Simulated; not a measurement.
**Bands by layer and vacuum level of the (100) face of In (6-atom slab)**

Aim: the bands that angle-resolved photoemission would see on the (100) face of In (6-atom slab), and the vacuum level.

Method: DFT, PBE, plane-wave PAW, default files, scalar-relativistic, in the first sound run; inputs show where later runs differ.

### 1. The structure

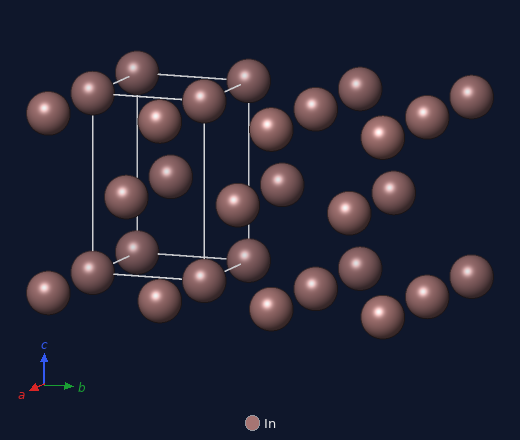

The starting structure, seen slightly off an axis (indium brown). 2×3×1 cells are drawn. This picture shows the conventional cell, with its axes. Some periodic images of atoms are drawn too.

### 2. The crystal that the slab is cut from

The crystal itself, as given and without relaxation, is the reference for what the surface changes.

File input.yaml:

```yaml
crystal:
  lattice:
    - [-1.62547, 1.62547, 2.4737]
    - [1.62547, -1.62547, 2.4737]
    - [1.62547, 1.62547, -2.4737]
  atoms:
    - { symbol: In, position: [0.0, 0.0, 0.0] }
kpoints:
  mp_grid: { grid: [18, 18, 18] }
scf:
  occupations: { method: fermi_dirac, width: 0.05 }
  n_extra_bands: 12
hamiltonian:
  xc: pbe
  pseudopotentials: { kind: paw }
output:
  forces: true
  stress: true
  efg: { contact_densities: true }
  dos:
    projected: true
    de: 0.05
    e_range: [-30, 12]
    nscf_kmesh: { grid: [24, 24, 24] }
```

Command:

```sh
dft run input.yaml --threads 4 --pin off --max-ram 12288MiB --backend cpu --events-out ev --progress --plain --runs-dir out
```

Numbers of over 12 decimals in the logs are rounded to 6 here.

The program printed:

```text
scf.n_extra_bands = 12 over 7 filled bands (N_el = 13.0): the run solves 19 bands
In: output.efg is read without spin–orbit coupling, which moves field gradients at and beside such atoms by some per cent and up to a factor of two; PAW files take it under magnetization.noncollinear and magnetization.spin_orbit
Engine: dft, aarch64-unknown-linux-gnu
Pseudopotentials: kind: paw
Pseudopotential: In, paw, valence charge 13, recommended cutoff 420 eV (normal), In.paw
Functional definition: PBE
  parameter kappa = 0.804
  parameter beta = 0.066725
  exchange = pbe_x(kappa = kappa, mu = beta*pi^2/3)
  correlation = pbe_c(beta = beta)
Crystal: 1 atoms, lattice volume = 26.144 Å³
Basis set: ecut = 420 eV, 533 PW (Γ), exchange–correlation on 48×48×48 points (8 copies of the dense FFT grid, shifted against one another)
Bands: 19, of which v1, the nominal top of the filled ones, is band 7 counted from 1 (6 counted from 0)
Symmetry: 16 space group operations
Space group: I4/mmm (ITA 139), of the structure as read, at distance tolerance 3.0e-5 Å
k-points: 480 of 5832
Non-local potential: In, projectors of the file, l = 0: 2, l = 1: 2, l = 2: 2, l = 3: 2
PAW form: soft (Blöchl's): semilocal exchange-correlation on the pseudo side does not see the compensation charge
PAW one-centre angular grid: In, 590 points (default); XC on 64 Gauss nodes
Initial density: superposition of atomic densities (neutral atoms: chi_scale 0, normalization atom), corrected by the library's trained network
Initial wavefunctions: pseudopotential atomic-orbital guess
Functional: x = pbe(κ = 0.804, μ = 0.219515), c = pbe(β = 0.066725)
SCF iter   1: F=—  HF=-5597.838641 eV  |F-HF|=—  |Δ(HF+E_count)|=         —  Δρ=9.23e-4  dr2=1.86e-4  ethr=1.77e-3  ⟨swp⟩=5.2  Hψ=46198  notcnv=0  defer=1073
preconditioner: auto → none  [metal: Δε(μ)=0.010 eV  Ē_g=28.910 eV  σ=0.050 eV  W_gap=0.05  n_scr=8 (ndim 8)  ℏωp=26.2 eV  f_vac=0.000  D(μ)=0.52/eV (n_scr^D=0)  sad-step TF]
SCF iter   2: F=—  HF=-5597.838361 eV  |F-HF|=—  |Δ(HF+E_count)|=   2.81e-4  Δρ=6.12e-4  dr2=9.14e-5  ethr=1.43e-6  ⟨swp⟩=2.3  Hψ=15593  notcnv=0  defer=1890
SCF iter   3: F=—  HF=-5597.838380 eV  |F-HF|=—  |Δ(HF+E_count)|=   1.89e-5  Δρ=1.79e-4  dr2=5.88e-6  ethr=7.03e-7  ⟨swp⟩=2.5  Hψ=9498  notcnv=0  defer=1890
SCF iter   4: F=—  HF=-5597.838374 eV  |F-HF|=—  |Δ(HF+E_count)|=   5.30e-6  Δρ=4.80e-5  dr2=5.49e-7  ethr=4.52e-8  ⟨swp⟩=2.0  Hψ=8611  notcnv=0  defer=1890
SCF iter   5: F=—  HF=-5597.838374 eV  |F-HF|=—  |Δ(HF+E_count)|=   4.18e-7  Δρ=2.82e-5  dr2=9.79e-8  ethr=4.22e-9  ⟨swp⟩=2.0  Hψ=9304  notcnv=0  defer=1890
SCF iter   6: F=-5597.838374 eV  HF=-5597.838374 eV  |F-HF|=5.48e-8  |Δ(HF+E_count)|=   1.55e-7  Δρ=1.20e-5  dr2=2.00e-8  ethr=7.53e-10  ⟨swp⟩=8.9  Hψ=39180  notcnv=0
SCF 1 converged in 6 iterations: F = -5597.838374 eV  dr2 = 2.00e-8
  greatest PAW one-centre occupation: 0.981 electrons in one spin orbital (limit 2), on the In atom at site 0 (counted from 0), in its partial waves of l = 2
NSCF: frozen V_eff on 1063 k-points
SCF converged after 6 iterations
Free energy (F): -5597.838374 eV
Harris-Foulkes:  -5597.838374 eV  (|F-HF|=5.48e-8)
Internal energy: -5597.834187 eV  (E = F + TS)
E sigma→0 (E₀):  -5597.836280 eV
Entropy (-TS):   -0.004187 eV (-4.187 meV/atom)
Fermi energy:    10.269077 eV
--- Per-component energies (eV) ---
  E_band       = -23.282059
  E_kinetic    = 241.438657
  E_local      = -1074.576632  (includes V_loc(G=0)·N_el)
  E_nonlocal   = 366.071956
  E_hartree    = 421.397284
  E_xc         = -216.066506
  E_vxc        = -100.073434  (∫ρ·V_xc dr)
  E_paw        = -4152.131825  (= ΣΔE_a)
  E_vpaw       = -298.942005  (= ΣTr[D̂ρ^β])
  E_aug_tail   = 0.000025  (compensation charges beyond the density's cutoff)
  E_ewald      = -1183.967147
  E_smearing   = -0.004187  (= −TS)
  E_closure    = -0.000000  (closes the sum)
  Σ components = -5597.838374   (vs F -5597.838374, Δ=0.00e0)
--- Forces (eV/Å), atoms counted from 1 ---
  atom   1  In    -0.00000000    -0.00000000     0.00000000
  max |Σ_I F_I| component: 8.63e-32 eV/Å
--- Stress (GPa, compression-positive) ---
        1.980664      -0.000000      -0.000000
       -0.000000       1.980664       0.000000
       -0.000000       0.000000       2.068599
  P = ⅓ Tr σ = 2.0100 GPa (20.100 kbar)
--- PAW observables at the nuclei: V_zz in 10²¹ V/m², potentials from the cell's mean, atoms counted from 1 ---
  atom   1  In V_zz =    +2.126731   η = 0.0000   by run symmetry: allowed
            electrostatic potential = -7940.394883 V   contact ρ = 1133079.225189 e/Å³
--- Band table (eV; the first three rows and the last of 480) ---
  k-point 0: bands = [... 3 lower, -4.2541, -4.1494, 0.7193, 20.8165, 20.8165, 20.9895, 21.8366, 24.2129, ... 8 higher]
  k-point 1: bands = [... 3 lower, -4.2505, -4.1551, 0.8137, 20.1864, 20.3659, 20.4564, 21.3838, 24.9373, ... 8 higher]
  k-point 2: bands = [... 3 lower, -4.2437, -4.1691, 1.0984, 18.9932, 19.1968, 19.6383, 20.5743, 24.7420, ... 8 higher]
  k-point 479: bands = [... 3 lower, -4.0155, -4.0155, 7.3436, 7.5945, 15.0033, 15.0033, 18.4535, 18.4667, ... 8 higher]
```

Run time: 8.4 s. Hardware: 4 threads of Arm Neoverse V1, shared host; peak memory 0.56 GiB.

The column dr2 measures how far the density is from self-consistency, as an energy; F and HF (Harris–Foulkes) agree once it is small.

This step gave:

| Property | Result |
| --- | --- |
| free energy | -5597.8384 eV |
| energy at zero smearing | -5597.8363 eV |
| smearing term TS | 0.004187 eV |
| Fermi energy | 10.27 eV |
| symmetry operations | 16 |
| pressure | 2.010 GPa |
| zero of energy | Fermi level |
| share of occupied states in no projected shell | 0.0014 of the occupied states in the window |
| DOS at the Fermi level | 0.4098 states/eV/cell |

The DOS has structure finer than the step of the table below, so its rows give means over 2 eV, whole bins alone (the curve runs from -16.4 to 11.9 eV). Peaks (eV: height): total -14.7: 25.2, -14.4: 23.6; In 5p -14.7: 0.0923, -0.9: 0.406, 3.9: 0.568; In 5s -14.7: 0.0576, -4.3: 0.253, 0.4: 0.143; In 4d -14.7: 25.1, -14.4: 23.6.

Table of DOS by E, zero at the Fermi level; means over each step; values in states/eV/cell:

```csv
E (eV),total,In 5p,In 5s,In 4d
-14,5.00,0.0136,0.00488,4.98
-12,0,0,0,0
-10,0.0213,0.00537,0.0159,0
-8,0.188,0.0941,0.0928,7.6e-4
-6,0.292,0.156,0.133,0.00267
-4,0.373,0.158,0.209,0.00378
-2,0.383,0.237,0.139,0.00254
0,0.480,0.333,0.135,0.00288
2,0.528,0.390,0.113,0.00247
4,0.651,0.525,0.0741,0.00188
6,0.569,0.467,0.0398,0.00108
8,0.593,0.315,0.0223,4.2e-4
10,0.781,0.176,0.00958,1.4e-4
```

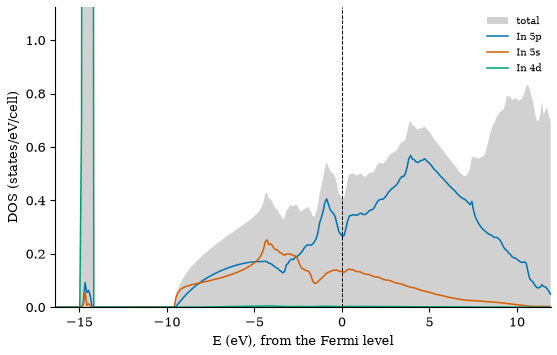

DOS, plotted against E. The peaks of deep states run off the scale.

Simulated valence spectra by photon energy, shown to 13 eV, since a deeper line would dwarf them at some energies; the 100 % can be that line's tail at the edge; this run's widths, added to any smearing of the DOS itself: Gaussian 0.2 eV, Lorentzian 0.1 eV plus 0.05 an eV of depth. Intensity against binding energy, zero at the Fermi level; values in % of the maximum within 13 eV:

```csv
binding energy (eV),21.2 eV,100 eV,150 eV,1486.7 eV,9251.7 eV
0,40.3,5.88,11.7,5.96,37.7
2,61.3,9.90,20.2,9.81,66.9
4,43.6,13.3,26.3,12.3,89.4
6,41.3,10.7,19.3,10.3,59.6
8,24.8,10.6,16.3,10.3,43.2
10,2.11,13.1,13.8,13.0,17.0
12,-,40.0,40.1,40.0,40.6
```

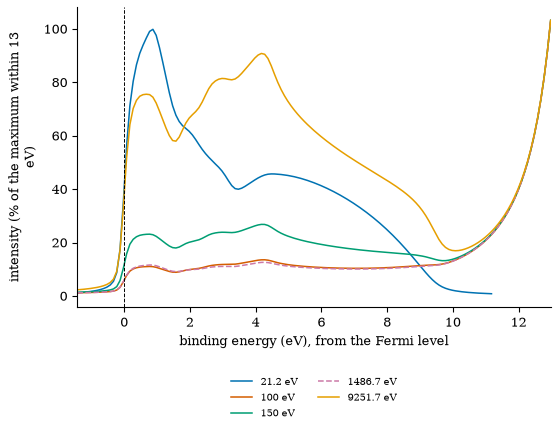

Intensity against binding energy.

Recipe: projected DOS times atomic cross section and asymmetry factor (unpolarised light, 54.7° from the beam), occupied states only, Fermi edge at 300 K, a Lorentzian width of 0.1 eV growing by 0.05 eV per eV of binding energy, and a resolution of 0.2 eV. Curves are cut 10 eV under the photon energy, above any shell that the free atom's threshold puts out of reach, or at the lower edge of the window: 11.2 eV at 21.2 eV, 16.4 eV at 100 eV, 16.4 eV at 150 eV, 16.4 eV at 1486.7 eV and 16.4 eV at 9251.7 eV. Matrix elements of the solid and inelastic losses aren't modelled, nor non-dipole terms, which matter above 3 keV.

How the area divides among the shells (%):

```csv
shell,21.2 eV,100 eV,150 eV,1486.7 eV,9251.7 eV
In 5s,1.7,2.6,5.5,2.1,17.9
In 5p,98.3,0.9,2.1,1.3,5.4
In 4d,0.0,96.5,92.3,96.7,76.7
```

At the Fermi level the DOS is 0.41 states/eV a cell, and on the broadened curves In 5p holds 65 % of the total there.

### 3. Relaxation

System of this step: In. The cell holds 6 atoms: 6 In. Its edges and angles: a = 3.251 Å, b = 4.947 Å, c = 21.127 Å, α = 90.0°, β = 90.0°, γ = 90.0°. It derives from In. How the cell was made: stoichiometric; both faces alike. Regions: L1, 1 atom (1 In); L2, 1 atom (1 In); L3, 1 atom (1 In); mid, 1 atom (1 In); rest, 2 atoms (2 In). Vacuum lies along c.

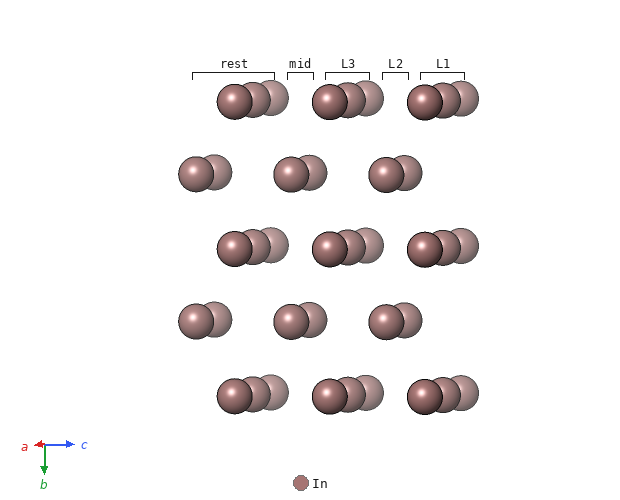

The cell of this step (indium brown). 2×2×1 cells are drawn. Some periodic images of atoms are drawn too.

The cut or typed positions aren't at rest, and spectra shift with geometry, so the relaxation comes first. 2 atoms are held to stand for the bulk.

File input.yaml:

```yaml
crystal:
  lattice:
    - [3.25094, 0.0, 0.0]
    - [0.0, 4.9474, 0.0]
    - [0.0, 0.0, 21.12735]
  atoms:
    - { symbol: In, position: [1.0, 1.0, 0.692341917] }
    - { symbol: In, position: [0.5, 0.5, 0.61540515] }
    - { symbol: In, position: [1.0, 1.0, 0.538468383] }
    - { symbol: In, position: [0.5, 0.5, 0.461531617] }
    - { symbol: In, position: [1.0, 1.0, 0.38459485] }
    - { symbol: In, position: [0.5, 0.5, 0.307658083] }
kpoints:
  mp_grid: { grid: [10, 6, 1] }
scf:
  occupations: { method: fermi_dirac, width: 0.05 }
  n_extra_bands: 8
hamiltonian:
  xc: pbe
  pseudopotentials: { kind: paw }
output:
  forces: true
  write_potential: true
  volumetric_format: []
relax:
  f_tol: 0.03
  max_steps: 45
  constraints: [{ sites: [2, 3] }]
```

The program printed:

```text
[...]
Crystal: 6 atoms, lattice volume = 339.806 Å³
Basis set: ecut = 420 eV, 6685 PW (Γ), exchange–correlation on 48×72×288 points (8 copies of the dense FFT grid, shifted against one another)
Bands: 47, of which v1, the nominal top of the filled ones, is band 39 counted from 1 (38 counted from 0)
Symmetry: 8 space group operations
[...]
k-points: 24 of 60
[...]
SCF iter   1: F=—  HF=-33586.347161 eV  |F-HF|=—  |Δ(HF+E_count)|=         —  Δρ=1.13e-3  dr2=1.82e-2  ethr=1.77e-3  ⟨swp⟩=7.0  Hψ=4287  notcnv=0  defer=3
[...]
SCF iter   6: F=-33586.338299 eV  HF=-33586.338299 eV  |F-HF|=3.98e-7  |Δ(HF+E_count)|=   1.70e-6  Δρ=1.17e-5  dr2=7.33e-7  ethr=1.46e-8  ⟨swp⟩=9.0  Hψ=9697  notcnv=0
SCF 1 converged in 6 iterations: F = -33586.338299 eV  dr2 = 7.33e-7
[...]
relax step   1: F+E_penalty+E_count = -33586.33829888 eV  Δ(F+E_penalty+E_count) = +0.000e0 eV  max|allowed force component| = 1.145e-1 eV/Å  Δτ_max = 0.0000 Å  (6 SCF iters, dr2 threshold 2.25e-5 eV, accepted)
[...]
iter 1 solved again at ethr=2.00e-6 eV; its pass at ethr=3.10e-3 eV (dr2=1.56e-3 eV) is discarded
[...]
SCF iter   6: F=-33586.346651 eV  HF=-33586.346651 eV  |F-HF|=4.37e-9  |Δ(HF+E_count)|=   4.29e-8  Δρ=1.85e-6  dr2=1.97e-8  ethr=1.28e-10  ⟨swp⟩=8.4  Hψ=9097  notcnv=0
SCF 2 converged in 6 iterations: F = -33586.346651 eV  dr2 = 1.97e-8
relax step   2: F+E_penalty+E_count = -33586.34665106 eV  Δ(F+E_penalty+E_count) = -8.352e-3 eV  max|allowed force component| = 4.678e-2 eV/Å  Δτ_max = 0.0392 Å  (6 SCF iters, accepted)
SCF iter   1: F=—  HF=-33586.348473 eV  |F-HF|=—  |Δ(HF+E_count)|=         —  Δρ=3.83e-4  dr2=1.38e-3  ethr=1.07e-5  ⟨swp⟩=4.2  Hψ=3195  notcnv=0  defer=26
[...]
SCF iter   6: F=-33586.348422 eV  HF=-33586.348422 eV  |F-HF|=2.70e-9  |Δ(HF+E_count)|=   2.87e-8  Δρ=1.17e-6  dr2=7.17e-9  ethr=1.28e-10  ⟨swp⟩=9.7  Hψ=8289  notcnv=0
SCF 3 converged in 6 iterations: F = -33586.348422 eV  dr2 = 7.17e-9
relax step   3: F+E_penalty+E_count = -33586.34842249 eV  Δ(F+E_penalty+E_count) = -1.771e-3 eV  max|allowed force component| = 6.631e-3 eV/Å  Δτ_max = 0.0239 Å  (6 SCF iters, accepted)
NSCF: frozen V_eff on 24 k-points
the band table was solved once a step of the walk had ended and its energy, with any forces and stress, was formed, with the checks that follow a solve (5542 applications of the Hamiltonian). They found nothing against the state; the energy, forces and stress were not computed again (output.eigenvalues in the input reference)
WARN: The output density's exchange-correlation potential varies sharply where the density is thin. Do not read a vacuum level from v_tot or v_xc, or from such a field of the output density. On a cell that repeats whose density bears no net charge and no dipole along the vacuum's axis use v_es (v_loc + v_h of the components); under efield.dipole_correction with no amplitude use v_es + v_field, which holds any externa [...]
SCF converged after 6 iterations
Free energy (F): -33586.348422 eV
[...]
Internal energy: -33586.324905 eV  (E = F + TS)
E sigma→0 (E₀):  -33586.336664 eV
Entropy (-TS):   -0.023518 eV (-3.920 meV/atom)
Fermi energy:    2.738709 eV
[...]
--- Forces (eV/Å), atoms counted from 1 ---
  atom   1  In     0.00000000     0.00000000     0.00663114
  atom   2  In     0.00000000     0.00000000     0.00267567
  atom   3  In     0.00000000     0.00000000    -0.10650536
  atom   4  In     0.00000000     0.00000000     0.10650536
  atom   5  In     0.00000000     0.00000000    -0.00267567
  atom   6  In     0.00000000     0.00000000    -0.00663114
  max |Σ_I F_I| component: 3.47e-18 eV/Å
--- Band table (eV; the first three rows and the last of 24) ---
  k-point 0: bands = [... 35 lower, 0.0376, 0.4702, 1.5099, 2.2471, 3.1216, 3.2894, 3.7923, 5.2335, ... 4 higher]
  k-point 1: bands = [... 35 lower, -1.0361, 1.1452, 1.4709, 2.4527, 3.3822, 3.6888, 4.4102, 5.4853, ... 4 higher]
  k-point 2: bands = [... 35 lower, -1.6493, 0.3400, 1.0787, 2.6230, 3.3396, 4.8654, 5.7286, 5.8074, ... 4 higher]
  k-point 23: bands = [... 35 lower, -0.2574, 0.6964, 0.6964, 0.9164, 0.9164, 2.1669, 2.1669, 3.8032, ... 4 higher]
--- Relaxed structure (3 steps of the walk, 3 accepted, 0 SCFs on fresh bases) ---
  F+E_penalty+E_count = -33586.34842249 eV   max|allowed force component| = 6.631e-3 eV/Å
  atoms:
    - { symbol: In, position: [1.0, 1.0, 0.689355] }
    - { symbol: In, position: [0.5, 0.5, 0.616954] }
    - { symbol: In, position: [1.0, 1.0, 0.538468383] }
    - { symbol: In, position: [0.5, 0.5, 0.461531617] }
    - { symbol: In, position: [1.0, 1.0, 0.383046] }
    - { symbol: In, position: [0.5, 0.5, 0.310645] }
```

Wall time 17 s (4 threads); peak memory 0.94 GiB; 66 s of CPU time.

The steps of the relaxation:

```csv
step,energy less that of the first step (eV),largest force component (eV/Å)
1,0.0000,0.1145
2,-0.0084,0.0468
3,-0.0101,0.0066
```

The run keeps the 8 symmetry operations that it works with, so distortions that break them were not tested.

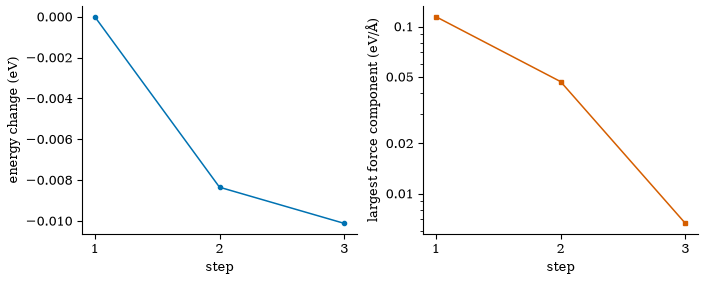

Energy and largest force along the relaxation.

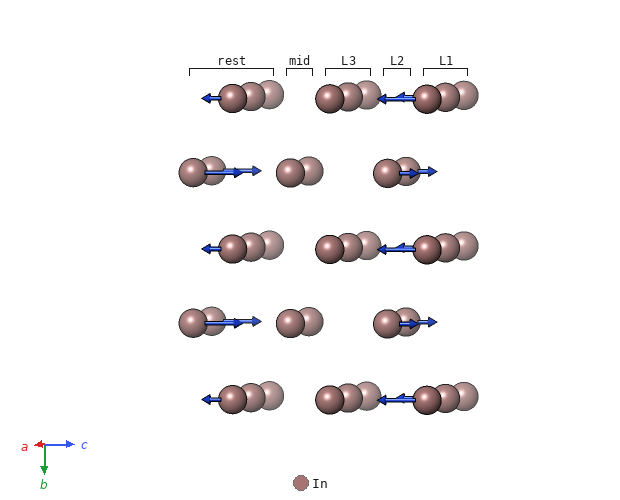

Displacements in the relaxation, exaggerated; the longest in the cell stands for 0.06 Å. 2×2×1 cells are drawn. Some periodic images of atoms are drawn too.

The atoms that moved most (Å):

```csv
atom,dx,dy,dz,length
In1,0.000,0.000,-0.063,0.063
In6,0.000,0.000,0.063,0.063
In2,0.000,0.000,0.033,0.033
In5,0.000,0.000,-0.033,0.033
```

Final coordinates:

```cif
data_structure
_symmetry_space_group_name_H-M 'P 1'
_symmetry_Int_Tables_number 1
_cell_length_a 3.2509
_cell_length_b 4.9474
_cell_length_c 21.1273
_cell_angle_alpha 90.000
_cell_angle_beta 90.000
_cell_angle_gamma 90.000
_cell_volume 339.81
loop_
_atom_site_label
_atom_site_type_symbol
_atom_site_fract_x
_atom_site_fract_y
_atom_site_fract_z
_atom_site_occupancy
In1 In 0.00000 0.00000 0.68936 1
In2 In 0.50000 0.50000 0.61695 1
In3 In 0.00000 0.00000 0.53847 1
In4 In 0.50000 0.50000 0.46153 1
In5 In 0.00000 0.00000 0.38305 1
In6 In 0.50000 0.50000 0.31064 1
```

This step gave:

```
free energy               : -33586.3484 eV
energy at zero smearing   : -33586.3367 eV
smearing term TS          : 0.02352 eV
Fermi energy              : 2.739 eV
symmetry operations       : 8
work function, upper face : 3.768 eV
work function, lower face : 3.768 eV
```

The relaxation ends 1.7 meV an atom lower, with a largest force component of 0.0066 eV/Å on the free atoms.

(Part 1 of 3 ends here.)

[Logs are printed without paths, hosts, clocks, repeated set-up lines and the standing remarks that a program may print on its own settings, such as how far it seeks lower states.]

[Hosts, paths, dates, database ids (printed as entryN), source tags and the programs' standing remarks are cut or masked in the printed files.]

[Maps of the electrostatic potential energy from the program leave out the sawtooth potential of an applied field or a dipole correction, so their vacuum need not be flat; work functions include it.]
